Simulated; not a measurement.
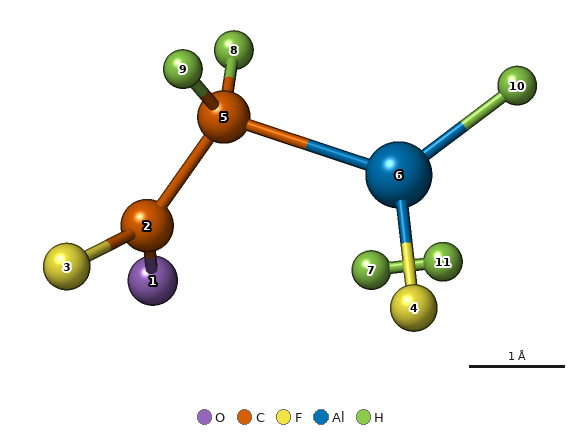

**Figure 1.** The structure as given in the input (ball-and-stick view, seen at a tilt; atoms are numbered from 1 in the order of the input). Sticks mark near contacts.

## Run report: C₂H₅AlF₂O, single-point calculation

System: C₂H₅AlF₂O.
Method: RKS wB97X/6-31++G**.

The geometry comes from this level: PBE0-D4/def2-TZVP. Figures and captions count atoms from 1; the log counts them from 0 in places.

**What the program printed**
```
Functional definition: wB97X
  name "wB97X"
  cite "Chai & Head-Gordon, J. Chem. Phys. 128, 084106 (2008) doi:10.1063/1.2834918"
  cite "Becke, J. Chem. Phys. 107, 8554 (1997) doi:10.1063/1.475007"
  parameter omega = 0.3/bohr
  parameter cx = 0.157706
  parameter cx1 = 0.726479
  parameter cx2 = 1.04760
  parameter cx3 = -5.70635
  parameter cx4 = 13.2794
  parameter css1 = -4.33879
  parameter css2 = 18.2308
  parameter css3 = -31.7430
  parameter css4 = 17.2901
  parameter cos1 = 2.37031
  parameter cos2 = -11.3995
  parameter cos3 = 6.58405
  parameter cos4 = -3.78132
  # The coefficients of nought are those of the uniform gas.
  exchange = spin_sum(e_x_unif_sr(omega)*poly(b97_u_x, 1 - cx, cx1, cx2, cx3, cx4)) + cx*exact_x_sr(omega)
      + exact_x_lr(omega)
  correlation = spin_sum(e_c_pw_same_spin*poly(b97_u_same, 1, css1, css2, css3, css4))
      + integral(e_c_pw_opposite_spin*poly(b97_u_opposite, 1, cos1, cos2, cos3, cos4))
1269 factors; integrals over basis functions are off by at most 1.3e-3 eV
351 factors; integrals over basis functions are off by at most 1.9e-5 eV
mean field evaluation 1: about -16225.3385 eV, gradient 6.3e1 eV
mean field evaluation 2: about -16225.0563 eV, gradient 7.1e1 eV
mean field evaluation 4: about -16232.6326 eV, gradient 2.8e0 eV
mean field evaluation 8: about -16232.7853 eV, gradient 3.1e-1 eV
mean field evaluation 16: about -16232.7856 eV, gradient 1.2e-4 eV
mean field -16232.78560538 eV, -596.5438680204 hartree, gradient 5.5e-5 eV, S^2 0.000000; 0 other end points of the search recorded, 0 dependent functions left out
the calculation of the forces begins
reference -16232.78553507 eV, -596.5438654365 hartree; 28, 28 occupied and 120, 120 virtual orbitals, 1269 factors
Total energy: -16232.78553507 eV, -596.5438654365 hartree
Atom 0 at    -1.180813     1.716480    -0.121697 Å, force    -0.768459     0.189980     0.237259 eV/Å
Atom 1 at    -0.071379     1.445062    -0.455494 Å, force     0.335885    -0.240826    -0.224650 eV/Å
Atom 2 at     0.902677     2.365955    -0.334186 Å, force     0.353048     0.367158     0.045900 eV/Å
Atom 3 at     1.131754    -0.582349     1.971898 Å, force     0.254172     0.239060     0.589849 eV/Å
Atom 4 at     0.428208     0.157794    -0.950131 Å, force     0.054742    -0.274972     0.028474 eV/Å
Atom 5 at     0.507913    -1.131991     0.547706 Å, force    -0.166720    -0.330315    -0.574158 eV/Å
Atom 6 at    -1.522749    -0.319734     0.903268 Å, force    -0.048177    -0.174705     0.096010 eV/Å
Atom 7 at    -0.299846    -0.266156    -1.646445 Å, force    -0.032677    -0.001736    -0.076605 eV/Å
Atom 8 at     1.400113     0.249786    -1.435217 Å, force     0.051120     0.025867    -0.049903 eV/Å
Atom 9 at     0.308029    -2.676158     0.329025 Å, force    -0.007037     0.015892     0.000132 eV/Å
Atom 10 at    -1.538508    -1.015788     1.211772 Å, force    -0.025898     0.184597    -0.072308 eV/Å
Dipole moment:     0.001443    -0.606689    -0.442551 e Å
```

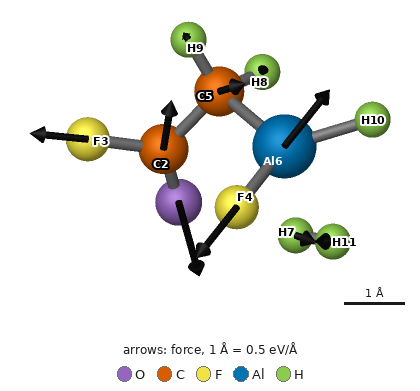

**Figure 2.** Forces on the atoms as black arrows (ball-and-stick view, seen at a tilt; atoms are numbered from 1 in the order of the input); the smallest are left out. The largest act on O1 (0.83 eV/Å); F4 (0.69 eV/Å); Al6 (0.68 eV/Å); F3 (0.51 eV/Å), among others. The geometry is not a stationary point of this energy.

The run was set up as follows.

**The input**
```yaml
crystal:
  periodic: [false, false, false]
  atoms:
    - {symbol: O, position_ang: [-1.180813, 1.716480, -0.121697]}
    - {symbol: C, position_ang: [-0.071379, 1.445062, -0.455494]}
    - {symbol: F, position_ang: [0.902677, 2.365955, -0.334186]}
    - {symbol: F, position_ang: [1.131754, -0.582349, 1.971898]}
    - {symbol: C, position_ang: [0.428208, 0.157794, -0.950131]}
    - {symbol: Al, position_ang: [0.507913, -1.131991, 0.547706]}
    - {symbol: H, position_ang: [-1.522749, -0.319734, 0.903268]}
    - {symbol: H, position_ang: [-0.299846, -0.266156, -1.646445]}
    - {symbol: H, position_ang: [1.400113, 0.249786, -1.435217]}
    - {symbol: H, position_ang: [0.308029, -2.676158, 0.329025]}
    - {symbol: H, position_ang: [-1.538508, -1.015788, 1.211772]}
basis:
  gaussian: {orbitals: "6-31++G**"}
hamiltonian: {xc: {name: wB97X}}
output: {forces: true}
```

Run as:
```bash
dft run in.yaml --threads 4 --pin off --events-out ev --progress --plain --max-ram 10444MiB
```

**Results in brief**

```json
{"quantity": "outcome", "value": "converged"}
{"quantity": "total energy", "value": "−16232.7855 eV"}
{"quantity": "SCF solution under orbital rotations", "value": "stable"}
{"quantity": "largest force (length of the vector)", "value": "0.826 eV/Å"}
{"quantity": "dipole moment", "value": "3.61 D"}
{"quantity": "hardware", "value": "4 threads of Arm Neoverse V1, 23 GiB of memory available, shared host"}
{"quantity": "wall time", "value": "7 s (CPU time 25 s)"}
{"quantity": "peak memory", "value": "0.48 GiB"}
```
